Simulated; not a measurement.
# V_O in SrO (Fm-3m), charge −1, part 2 of 2

Wanted: the geometry of V_O at charge −1 in SrO (Fm-3m), and the states that it brings. We take a cell of 64 host atoms with 1 O taken out.

Plane-wave PAW DFT, r2SCAN; relaxation and single points of a defect supercell at fixed charge in a uniform background.

So far: Starting point; Relaxation, r2SCAN.

### Step 2. Relaxation, r2SCAN (continued)

Level of this step: plane-wave PAW DFT, r2SCAN; relaxation of all atoms of a defect supercell at fixed charge in a uniform background; PAW set soft_1.

The steps of the relaxation:

| step | energy less that of the first step (eV) | largest force component (eV/Å) |
| --- | --- | --- |
| 1 | 0.0000 | 0.8589 |
| 2 | -0.1994 | 1.0767 |
| 3 | -0.6221 | 0.0431 |
| 4 | -0.6221 | 0.0431 |
| 5 | -0.6248 | 0.0093 |

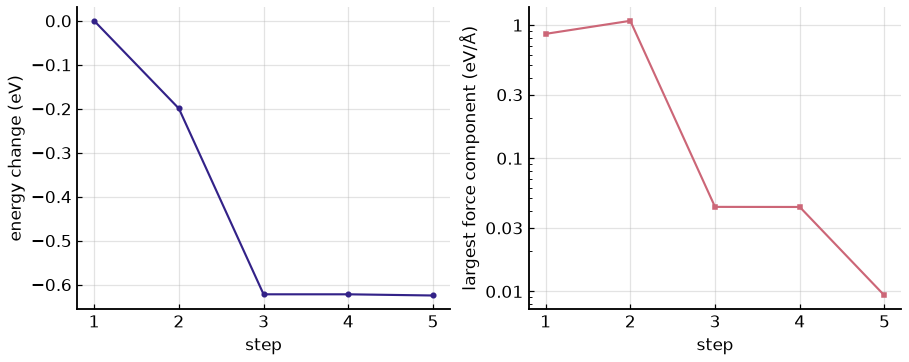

Energy and largest force along the relaxation.

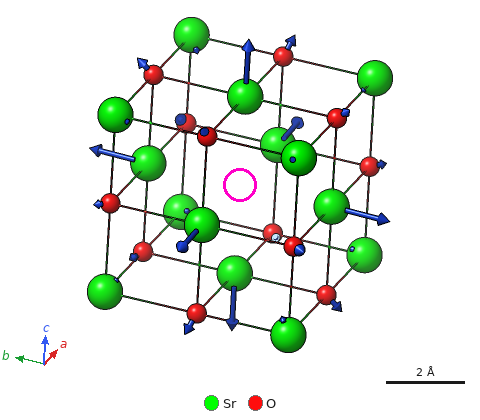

Displacements in the relaxation from the typed sites near the centre, exaggerated, the mean shift taken out; the longest in the cell stands for 0.07 Å. A ring marks the centre wherever it is empty.

The atoms that moved most (Å, from the sites as typed, ahead of the random displacement, the mean shift of all atoms taken out):

| atom | dx | dy | dz | length |
| --- | --- | --- | --- | --- |
| Sr58 | 0.001 | 0.070 | 0.001 | 0.070 |
| Sr57 | 0.002 | 0.000 | 0.070 | 0.070 |
| Sr27 | -0.070 | -0.001 | -0.001 | 0.070 |
| Sr59 | 0.070 | 0.001 | 0.001 | 0.070 |
| Sr49 | -0.001 | -0.001 | -0.070 | 0.070 |
| Sr42 | -0.001 | -0.070 | -0.001 | 0.070 |
| O62 | 0.018 | -0.004 | 0.017 | 0.025 |
| O23 | -0.017 | 0.005 | -0.017 | 0.024 |

The largest force component ends at 0.0093 eV/Å, within the tolerance of 0.02 eV/Å. The energy fell by 0.62 eV, counted from the randomly displaced start.

Neighbours of the ideal centre at the end:

| atom | distance (Å) |
| --- | --- |
| Sr57 | 2.646 |
| Sr59 | 2.647 |
| Sr42 | 2.650 |
| Sr58 | 2.650 |
| Sr27 | 2.653 |
| Sr49 | 2.655 |
| O46 | 3.661 |
| O48 | 3.662 |
| O31 | 3.662 |
| O55 | 3.664 |
| O32 | 3.665 |
| O54 | 3.667 |
| O62 | 3.668 |
| O61 | 3.669 |
| O63 | 3.670 |
| O38 | 3.674 |

### Step 3. Levels and charges at this geometry

Defect states can disperse in a cell of this size, so the energy is taken again at a 2×2×2 shifted mesh, on the relaxed structure. This run also reports how far each state near the gap is spread, and the spin density at the nuclei.

The sampling is now a 2×2×2 shifted mesh.

qm1_M1.point/input.yaml reads:

```yaml
crystal:
  checkpoint: "../qm1_M1.relax.run"
  host: checkpoint
total_charge: -1
basis:
  ecutwfc: 500
  xc_grid: 2
hamiltonian:
  xc: r2scan
  pseudopotentials: { kind: paw, paw: { folder: soft_1 } }
kpoints:
  mp_grid: { grid: [2, 2, 2], shift: [0.5, 0.5, 0.5] }
magnetization:
  spin_polarized: true
  initial_magnetization: 1
  spin_locking: { lock_magnetization: hard }
scf:
  occupations: { method: fermi_dirac, width: 0.01 }
  max_iter: 60
output:
  forces: true
  eigenvalues: true
  charged_corrections:
    epsilon: 3.86
    static_epsilon: 21.43
    defect_position: [0.5, 0.5, 0.5]
  eigenstates: { localisation: true }
  populations: true
  efg: {}
checkpoint:
  read: "../qm1_M1.relax.run"
  write: "../qm1_M1.point.run"
  compress: false
  write_wavefunctions: false
  write_every: 100000
```

Launch:

```
$ dft run input.yaml --threads 4 --pin off --max-ram 15073MiB --backend cpu --events-out ev --progress --plain --runs-dir out
```

Numbers of over 12 decimals in the logs are rounded to 6 here.

Output:

```text
[...]
crystal.checkpoint: the structure is that of <dir>, a `relax` run, at its step 5: its result, under r2scan at a charge of -1 e; 63 atoms read, 0 with a starting moment; crystal.structure_sha256 for this input is
Sr: output.efg is read without spin–orbit coupling, which moves field gradients at and beside such atoms by some per cent and up to a factor of two; PAW files take it under magnetization.noncollinear and magnetization.spin_orbit
[...]
Crystal: 63 atoms, lattice volume = 1099.279 Å³
Basis set: ecut = 500 eV, 28017 PW (Γ), exchange–correlation on 160×160×160 points (8 copies of the dense FFT grid, shifted against one another)
Bands: 317, of which v1, the nominal top of the filled ones, is band 254 counted from 1 (253 counted from 0)
Symmetry: 1 space group operations
[...]
k-points: 4 of 8 (time reversal used)
[...]
Stability of the state it starts from, as read at its close in the collinear treatment: not read, because the mixer in use, unlike msr1, does not test its closes by its own steps (another_mixer); its run was given moments
Starting moments: Σ|m| = 1 μB on 63 of 63 sites; this step starts from the density that it was given
[...]
SCF iter   1: F=—  HF=-131481.752975 eV  |F-HF|=—  |Δ(HF+E_count)|=         —  Δρ=5.39e-4 (↑5.39e-4 ↓4.11e-5)  dr2=7.51e-3  dr2_τ=2.29e-5  dr2_m=7.53e-4  M=1.000 μB ∫|m|=1.132 μB  β_m=1.20  ethr=1.72e-6  ⟨swp⟩=9.2  Hψ=24289  notcnv=0  defer=67
[...]
spin=Collinear: Kerker preconditioning applied to the charge; magnetization (m = ρ↑ − ρ↓) channel mixes plain (no charge-response kernel on spin).
SCF iter   2: F=—  HF=-131481.760516 eV  |F-HF|=—  |Δ(HF+E_count)|=   7.54e-3  Δρ=5.68e-4 (↑5.68e-4 ↓2.34e-4)  dr2=1.59e-2  dr2_τ=1.89e-5  dr2_m=3.10e-4  M=1.000 μB ∫|m|=1.120 μB  β_m=1.20  ethr=1.48e-6  ⟨swp⟩=2.5  Hψ=4764  notcnv=0  defer=452
[...]
SCF iter  15: F=-131481.756896 eV  HF=-131481.756896 eV  |F-HF|=9.02e-10  |Δ(HF+E_count)|=   7.22e-9  Δρ=2.76e-7 (↑2.76e-7 ↓1.84e-7)  dr2=1.86e-9  dr2_τ=1.91e-11  dr2_m=2.22e-10  M=1.000 μB ∫|m|=1.111 μB  ethr=1.02e-12  ⟨swp⟩=4.0  Hψ=4810  notcnv=0
SCF 1 converged in 15 iterations: F = -131481.756896 eV  dr2 = 1.86e-9
[...]
at 2 of the mixer's solves, the last at iteration 3, it left a direction of its history that read negative out of its fit and stepped the other way along it
this state was not tested for a lower state beside it, because the mixer in use, unlike msr1, does not test its closes by its own steps (another_mixer; see scf.mixing.algorithm and scf.lower_state_search)
SCF converged after 15 iterations
Magnetization: 1.0000 μB (254.0000 up, 253.0000 down)
Absolute magnetization: 1.1055 μB (∫|ρ↑−ρ↓|, with the PAW one-centre terms)
[...]
Per-site moments (μB) at R_I (Å): [(0.00769777, 1.063116), (0.00770016, 1.063069), (0.00769409, 1.062490), [... 60 left out ...]
Free energy (F): -131481.756896 eV
[...]
Internal energy: -131481.742941 eV  (E = F + TS)
E sigma→0 (E₀):  -131481.749919 eV
Entropy (-TS):   -0.013955 eV (-0.222 meV/atom)
Fermi energy:    11.666260 (↑ 11.667548, ↓ 11.170201) eV
[...]
--- Forces (eV/Å), atoms counted from 1 ---
  atom   1  Sr     0.00010213     0.00148704    -0.00769551
  atom   2  Sr     0.00033741    -0.00503353     0.00083541
  [... 24 atoms left out ...]
  atom  27  Sr    -0.00559379     0.01397693     0.01228699
  [... 3 atoms left out ...]
  atom  31  O     -0.00940672     0.00029039     0.00591262
  [... 10 atoms left out ...]
  atom  42  Sr     0.01221429    -0.00814094     0.01150134
  [... 3 atoms left out ...]
  atom  46  O      0.00183138    -0.00374760     0.00480047
  [... 1 atom left out ...]
  atom  48  O      0.00288907    -0.00703086    -0.00305414
  atom  49  Sr     0.01399729     0.01472152    -0.00693039
  [... 5 atoms left out ...]
  atom  55  O      0.00689002     0.00069432    -0.01060784
  [... 1 atom left out ...]
  atom  57  Sr    -0.01537722    -0.00808285     0.00672967
  atom  58  Sr    -0.01476210     0.00378165    -0.01257865
  atom  59  Sr     0.00819200    -0.01277725    -0.01635511
  [... 4 atoms left out ...]
  max |Σ_I F_I| component: 6.58e-2 eV/Å
--- PAW observables at the nuclei: V_zz in 10²¹ V/m², potentials from the cell's mean, atoms counted from 1 ---
  [... 52 lines on atoms farther from the defect left out ...]
  atom  27  Sr V_zz =    +0.556758   η = 0.2079   by run symmetry: allowed
            electrostatic potential = -5511.179348 V   contact ρ = 414139.675347 e/Å³   contact ρ_s (e/Å³): all electrons -0.022181, valence -0.030565
  [... 6 lines on atoms farther from the defect left out ...]
  atom  31  O  V_zz =    +0.104796   η = 0.0327   by run symmetry: allowed
[...]
atom  42  Sr V_zz =    +0.545943   η = 0.2284   by run symmetry: allowed
[...]
atom  46  O  V_zz =    +0.102236   η = 0.0622   by run symmetry: allowed
[...]
atom  48  O  V_zz =    +0.100863   η = 0.0672   by run symmetry: allowed
[...]
atom  49  Sr V_zz =    +0.581158   η = 0.2111   by run symmetry: allowed
[...]
atom  55  O  V_zz =    +0.102739   η = 0.0233   by run symmetry: allowed
[...]
atom  57  Sr V_zz =    +0.549078   η = 0.1887   by run symmetry: allowed
[...]
atom  58  Sr V_zz =    +0.578369   η = 0.2080   by run symmetry: allowed
[...]
atom  59  Sr V_zz =    +0.568898   η = 0.2091   by run symmetry: allowed
[...]
--- Charged-cell corrections in eV (Makov–Payne, q = -1.000 e, ε = 3.860 of the electrons, 21.430 with the ions) ---
[...]
E_corr1          = +0.512787  (monopole, q²α_M/2εL)
  F Makov-Payne    = n/a  (the rows are of the electrons' constant alone; dft place-levels tells what screens the charge)
[...]
--- Band table (eV; the first three rows and the last of 8) ---
[...]
[... further k-points left out ...]
--- Löwdin populations: 63 sites ---
  site symbol       q [e]    m [muB]
     0     Sr      8.3352     0.0007
     1     Sr      8.3352     0.0007
  [... 24 atoms left out ...]
    26     Sr      8.4881     0.0020
  [... 3 atoms left out ...]
    30      O      7.3841    -0.0016
  [... 10 atoms left out ...]
    41     Sr      8.4882     0.0020
  [... 3 atoms left out ...]
    45      O      7.3841    -0.0016
  [... 1 atom left out ...]
    47      O      7.3841    -0.0016
    48     Sr      8.4881     0.0019
  [... 5 atoms left out ...]
    54      O      7.3841    -0.0016
  [... 1 atom left out ...]
    56     Sr      8.4882     0.0021
    57     Sr      8.4881     0.0020
    58     Sr      8.4882     0.0019
  [... 4 atoms left out ...]
  spilling = 0.020851 (of n_electrons = 507.000000)
```

Wall time 7.9 min (4 threads of Arm Neoverse V2, shared host); peak memory 8.4 GiB; 31 min of CPU time.

Under r2SCAN at a 2×2×2 shifted mesh the largest force component on this structure is 0.03 eV/Å.

States next to the filling edge at the first k-point, on the run's own zero (eigenstates.tsv). The participation number counts the atoms that a state is spread over, of 63; bands count from 0.

| spin | band | energy (eV) | occupation | participation | largest share on | share |
| --- | --- | --- | --- | --- | --- | --- |
| down | 247 | 7.166 | 1.00 | 29.1 | O5 | 0.06 |
| down | 248 | 7.167 | 1.00 | 29.1 | O5 | 0.06 |
| down | 249 | 7.202 | 1.00 | 28.0 | O22 | 0.04 |
| down | 250 | 7.236 | 1.00 | 27.3 | O14 | 0.05 |
| down | 251 | 7.236 | 1.00 | 27.4 | O15 | 0.05 |
| down | 252 | 10.646 | 1.00 | 8.4 | Sr42 | 0.14 |
| down | 253 | 11.695 | 0.00 | 57.1 | Sr27 | 0.03 |
| down | 254 | 11.722 | 0.00 | 58.3 | Sr42 | 0.02 |
| down | 255 | 11.723 | 0.00 | 58.3 | Sr59 | 0.02 |
| down | 256 | 12.241 | 0.00 | 55.7 | Sr57 | 0.03 |
| down | 257 | 12.252 | 0.00 | 56.6 | Sr19 | 0.02 |
| up | 248 | 7.166 | 1.00 | 29.1 | O5 | 0.06 |
| up | 249 | 7.202 | 1.00 | 28.1 | O22 | 0.04 |
| up | 250 | 7.235 | 1.00 | 27.4 | O14 | 0.05 |
| up | 251 | 7.236 | 1.00 | 27.4 | O15 | 0.05 |
| up | 252 | 10.623 | 1.00 | 8.5 | Sr27 | 0.14 |
| up | 253 | 11.656 | 0.75 | 56.9 | Sr27 | 0.03 |
| up | 254 | 11.686 | 0.14 | 58.3 | Sr42 | 0.02 |
| up | 255 | 11.686 | 0.14 | 58.3 | Sr59 | 0.02 |
| up | 256 | 12.202 | 0.00 | 55.7 | Sr57 | 0.03 |
| up | 257 | 12.216 | 0.00 | 56.7 | Sr19 | 0.02 |
| up | 258 | 12.216 | 0.00 | 56.7 | Sr34 | 0.02 |

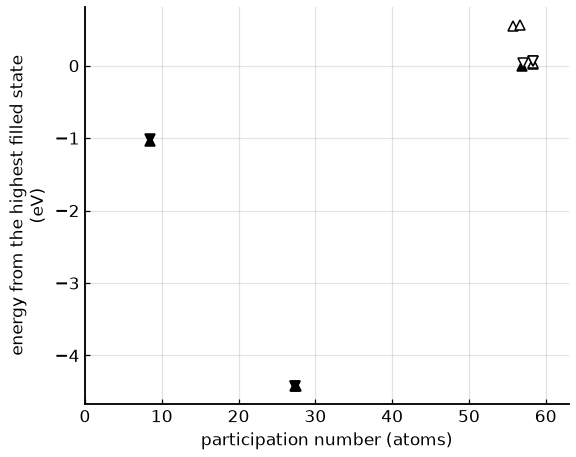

States next to the filling edge at the first k-point: energy against spread. Filled marks are occupied, open marks empty; triangles up and down are the spins.

Valence electrons by atom (Löwdin), nearest atoms first, with the excess over far atoms of the same element, which can also hold differences between inequivalent host sites (the log counts sites from 0):

| atom | distance from the centre (Å) | electrons | excess |
| --- | --- | --- | --- |
| Sr57 | 2.65 | 8.488 | 0.154 |
| Sr59 | 2.65 | 8.488 | 0.154 |
| Sr42 | 2.65 | 8.488 | 0.154 |
| Sr58 | 2.65 | 8.488 | 0.154 |
| Sr27 | 2.65 | 8.488 | 0.154 |
| Sr49 | 2.65 | 8.488 | 0.154 |
| O46 | 3.66 | 7.384 | 0.007 |
| O48 | 3.66 | 7.384 | 0.007 |

The atoms' spheres hold 0.25 of the 1 μB, none over 0.01 μB.

Isotropic hyperfine couplings from the contact spin densities (Fermi contact term with core polarisation, no dipolar part), the largest:

| atom | isotope | distance from the centre (Å) | contact spin density (e/Å³) | A (MHz) |
| --- | --- | --- | --- | --- |
| Sr34 | 87Sr | 5.77 | -0.0627 | 1.8 |
| Sr41 | 87Sr | 5.77 | -0.0627 | 1.8 |
| Sr33 | 87Sr | 5.78 | -0.0626 | 1.8 |
| Sr11 | 87Sr | 5.78 | -0.0626 | 1.8 |
| Sr19 | 87Sr | 5.77 | -0.0626 | 1.8 |
| Sr50 | 87Sr | 5.77 | -0.0626 | 1.8 |
| Sr10 | 87Sr | 5.77 | -0.0626 | 1.8 |
| Sr43 | 87Sr | 5.77 | -0.0626 | 1.8 |
| Sr51 | 87Sr | 5.77 | -0.0625 | 1.8 |
| Sr17 | 87Sr | 5.77 | -0.0625 | 1.8 |

From the caveats of place-levels on the r2SCAN run of this state at a 2×2×2 shifted mesh, each cut to its opening words:

- charge −1 (1 μB): it parts from the run at its places by a charge that spreads by about 4.5 Å along one vector (1.8 Å or more is wide), by its potential at epsilon 3.86, taken [...]
- charge −1 (1 μB): a band-filling correction moves a carrier to the host's band edge, which changes its energy by -0.491 eV
- charge −1 (1 μB): flagged: stability check not made

### Step 4. Summary of results

| Property | Result |
| --- | --- |
| charge | −1 |
| total moment | 1.00 μB, locked in the input |
| energy gained in the first finished relaxation of this state as set up | 0.62 eV, from the randomly displaced start |
| largest displacement from the ideal sites | 0.07 Å |
| atoms nearest to the centre | Sr 2.65, Sr 2.65, Sr 2.65, Sr 2.65, Sr 2.65, Sr 2.65 Å |
| states at the filling edge | filled in part |

In words: At charge −1 the cell relaxes by 0.62 eV from its start (a figure that depends in part on that start) in its first finished relaxation; after the last one (r2SCAN) atoms stand up to 0.07 Å from the ideal sites. place-levels (r2SCAN) holds charge −1 at 1 μB, and puts (0/−1) at 3.82 eV (with band filling) above the valence top, with a gap of 3.80 eV. The energy fell by 0.625 eV from the randomly displaced start; against the sites as typed, Sr58 ends farthest off, by 0.07 Å, once the mean shift is taken out. Against a neutral run at the same places, place-levels reads the difference in charge as wide (4.49 Å where it is widest against the cell, wide from 1.79 Å); the carrier so read can be that of either run. Under r2SCAN at a 2×2×2 shifted mesh, some levels at the filling edge are filled in part, under a smearing of 0.01 eV. Under r2SCAN at a 2×2×2 shifted mesh, the place-levels run that reads this state adds a band-filling term of -0.49 eV, which it does where it finds carriers beyond a band edge of the host. Under r2SCAN the spin or a carrier reads as spread out; as far as it is, those hyperfine couplings shrink as the cell grows and aren't those of a centre alone. What this leaves open: r2SCAN makes the gap too small and tends to spread out bound carriers.

[Logs are printed without paths, hosts, clocks, repeated set-up lines and the standing remarks that a program may print on its own settings, such as how far it seeks lower states.]

[Hosts, paths, dates, database ids (printed as entryN), source tags and the programs' standing remarks are cut or masked in the printed files.]

[A defect's name tells the site on which it was built; relaxed atoms can leave that site.]

[For some hosts the program warned that the k-mesh of the response run may be too coarse for force constants and the static dielectric constant; such warnings are not shown here.]
